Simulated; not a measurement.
# NiF3: exchange against the Hubbard U, a fit and a prediction

How does one exchange coupling of NiF3 follow the Hubbard U? One row of the series is withheld as a test of the fit.

Main program and level: unnamed code; LDA with U = 6 eV on Ni d; plane-wave spin-polarised DFT, collinear, default PAW files, exchange couplings from one run's states.

In doubt: couplings from runs with rigid moments are approximate, which bears on exchange couplings and what follows from them.

## Step 1: Starting point

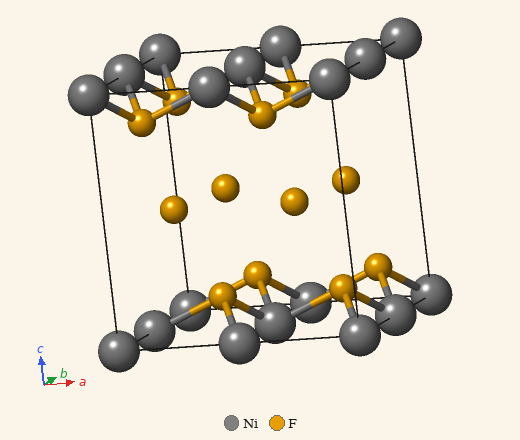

The cell as given, slightly off an axis (nickel grey, fluorine orange). Bonds to atoms that aren't drawn are left out. Some periodic images of atoms are drawn too.

## Step 2: The reference run

input.yaml

```yaml
crystal:
  lattice:
    - [6.4352903428, 0.0, 0.0]
    - [3.1846485978, 5.2895737318, 0.0]
    - [-1.1913428882, -2.3500417053, 7.2093084197]
  atoms:
    - { symbol: Ni, position: [0.0, 0.0, 0.0], spin: 1.7 }
    - { symbol: Ni, position: [0.5, 0.0, 0.0], spin: -1.7 }
    - { symbol: Ni, position: [0.0, 0.5, 0.0], spin: 1.7 }
    - { symbol: Ni, position: [0.5, 0.5, 0.0], spin: -1.7 }
    - { symbol: F, position: [0.8300915, 0.393979, 0.131981] }
    - { symbol: F, position: [0.3300915, 0.393979, 0.131981] }
    - { symbol: F, position: [0.1434405, 0.484962, 0.467063] }
    - { symbol: F, position: [0.6434405, 0.484962, 0.467063] }
    - { symbol: F, position: [0.172864, 0.1046, 0.864563] }
    - { symbol: F, position: [0.672864, 0.1046, 0.864563] }
    - { symbol: F, position: [0.1699085, 0.606021, 0.868019] }
    - { symbol: F, position: [0.6699085, 0.606021, 0.868019] }
    - { symbol: F, position: [0.8565595, 0.515038, 0.532937] }
    - { symbol: F, position: [0.3565595, 0.515038, 0.532937] }
    - { symbol: F, position: [0.827136, 0.8954, 0.135437] }
    - { symbol: F, position: [0.327136, 0.8954, 0.135437] }
magnetization:
  spin_polarized: true
kpoints:
  mp_grid: { grid: [5, 5, 4] }
  band_path:
    path:
      - [0.0, 0.0, 0.0]
      - [0.0, 0.0, -0.5]
      - [-0.5, 0.0, 0.0]
      - [0.0, 0.0, 0.0]
      - [0.5, 0.5, 0.0]
      - [0.0, 0.5, -0.5]
      - [0.0, 0.0, 0.0]
    npoints: 11
hamiltonian:
  xc: lda
  hubbard:
    sites: [{ species: Ni, l: d, u_eff: 6.0, starting_ns: occupation_matrices }]
    projectors: ortho-atomic
scf:
  occupations: { method: fermi_dirac, width: 0.1 }
  lower_state_search: "off"
output:
  write_bands: true
  eigenstates:
    nscf_kmesh: { grid: [5, 5, 4] }
    top_band: c117
    exchange_couplings: { magnetic: [{ species: Ni }], moments: rigid }
checkpoint:
  read: ground.run
```

On the command line:

```sh
> dft run input.yaml --threads 4 --pin off --max-ram 8192MiB --backend cpu --events-out ev --progress --plain --runs-dir out
```

Numbers of over 12 decimals in the logs are rounded to 6 here.

Output:

```text
[...]
k-point 1 ↑: bands = [... 74 lower, -0.4830, -0.4403, -0.4017, -0.2641, 1.2746, 3.2732, 4.1565, 4.1855, ... 16 higher]
  k-point 2 ↑: bands = [... 74 lower, -0.4937, -0.4228, -0.4148, -0.2626, 1.2756, 3.2705, 4.1565, 4.1856, ... 16 higher]
  k-point 50 ↓: bands = [... 74 lower, -0.7586, -0.7160, -0.7071, -0.4901, 2.3154, 2.8460, 4.0670, 4.1393, ... 16 higher]
Occupation matrices written to <dir>
[key lines of the parts left out:]
SCF converged after 16 iterations
Magnetization: 0.0000 μB (78.0000 up, 78.0000 down)
Free energy (F): -32597.400695 eV
Fermi energy:    0.539620 eV
```

It took 3.2 min on 4 threads of Arm Neoverse V2, shared host; peak memory 3.6 GiB; 12 min of CPU time.

The state is antiferromagnetic, the couplings are taken by the formula for rigid moments, and E = −Σ J_ij e_i·e_j over ordered pairs of unit vectors. The series follows the Ni–Ni pairs at 3.22 Å that are the strongest in this run (other pairs at that distance have -0.830 to -0.830 meV and are not followed). The other runs read the same saved state with another U_eff and converge it again.

## Step 3: The series

| U (eV) | J (meV) | mean-field temperature (K) | largest moment (μB) | cheapest rotation on the mesh | gap |
| --- | --- | --- | --- | --- | --- |
| 0 | -2.226 | 37.5 | 1.61 | negative | open |
| 2.4 | ? | ? | ? | ? | ? |
| 4.2 | -1.363 | 23.0 | 1.69 | negative | open |
| 6 | -0.9939 | 16.8 | 1.73 | negative | open |
| 7.8 | -0.712 | 12.0 | 1.76 | negative | open |
| 9.6 | -0.503 | 8.40 | 1.78 | negative | open |

The cheapest rotation is the lowest energy of a small turn of the moments; a negative one marks a state that is not the lowest by its couplings. Wanted: J at U = 2.4 eV.

## Step 4: The fit

As a first guess: antiferromagnetic exchange by virtual hops, direct or through an anion, goes as t²/(U + Δ) in its simplest form, with a hopping t and an offset Δ that U does not change. Then 1/|J| is a straight line in U: 1/|J| = a + b U.

| x = U | y = 1/\|J\| | x − x̄ | y − ȳ | fit |
| --- | --- | --- | --- | --- |
| 0 | 0.4492 | -5.52 | -0.667 | 0.2675 |
| 4.2 | 0.7337 | -1.32 | -0.383 | 0.9133 |
| 6 | 1.006 | 0.480 | -0.110 | 1.190 |
| 7.8 | 1.404 | 2.28 | 0.288 | 1.467 |
| 9.6 | 1.988 | 4.08 | 0.872 | 1.744 |

With x̄ = 5.520 and ȳ = 1.116, least squares gives b = Σ(x − x̄)(y − ȳ)/Σ(x − x̄)² = 0.1538 and a = ȳ − b x̄ = 0.2675. At x = 2.4 the line gives y = 0.6365, so J = -1.57 meV.

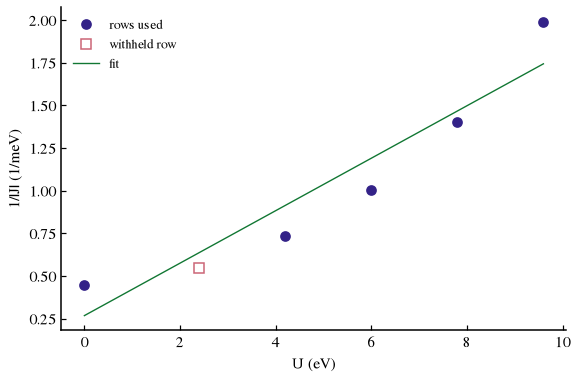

The straight-line fit, with the withheld run beside it.

## Step 5: Results

| Item | Value |
| --- | --- |
| J predicted by the fit | -1.57 meV |
| J of the withheld run | -1.84 meV |
| mean-field temperature of the withheld run | 30.5 K |
| largest moment of the withheld run | 1.66 μB |
| its cheapest rotation and gap | negative, open |

The fit predicts -1.57 meV, and the withheld run gave -1.84 meV: a miss of 14 %. The line holds the rows used within 68 % of J, so this law does not describe the series. No offset Δ is read from this fit. A straight line in J itself holds these rows as well or better (within 18 %), so the series does not single out the hopping form. In 6 of the 6 runs the program gave no Tyablikov temperature (state not lowest). In every row the state is not the lowest by its own couplings, so another order may lie lower. Where the cheapest rotation is negative the state is not the lowest by its own couplings, or nearly so, and the mean-field temperature can be that of another order; the fit is made on J alone.

**Limits.** Couplings at rigid moments can miss size and sign. Temperatures are mean-field values for classical spins, which lie above the model's own transition. Against total energies, these couplings put the other orders at -0.41 meV («antiferro q=(1/2,0,0) +−+−», self-consistent 0.053), 0.027 meV («antiferro q=(1/2,1/2,0) +−−+», self-consistent 0.061), 5.5 meV («ferro ++», self-consistent 0.15), 3.2 meV («antiferro q=(0,1/2,0) +−+−», self-consistent 0.89) and 1.9 meV («antiferro +−», self-consistent 2.4) a magnetic atom above «antiferro q=(1/2,1/2,0) +−+−» (free energies at a smearing of 0.1 eV; pairs out to 11.1 Å, the last 1 Å of which moves the sums by up to 1.2e-4 meV; q in fractions of the reciprocal vectors of the smallest cell). The cell is a computed entry of a database, at its computed volume; whether it is the phase that this substance takes at low temperature was not checked, so the results belong to this structure alone. Left out of this account: 3 Monte Carlo runs that failed a check (kept pairs that miss the full mean field or do not join the spins in all directions, a cold end out of equilibrium, or a doubtful anisotropy). The program's own search for lower states was off in the run that this rests on.

[Logs and program files are shortened in this print: banners, set-up blocks, solver, clock and traceback lines can be left out without a mark of their own.]

[Logs are printed without paths, hosts, clocks, repeated set-up lines and the standing remarks that a program may print on its own settings, such as how far it seeks lower states.]

[Hosts, paths, dates, database ids (printed as entryN), source tags and the programs' standing remarks are cut or masked in the printed files.]

[Where a cell is said to come from a database of computed structures, the database is the Materials Project.]
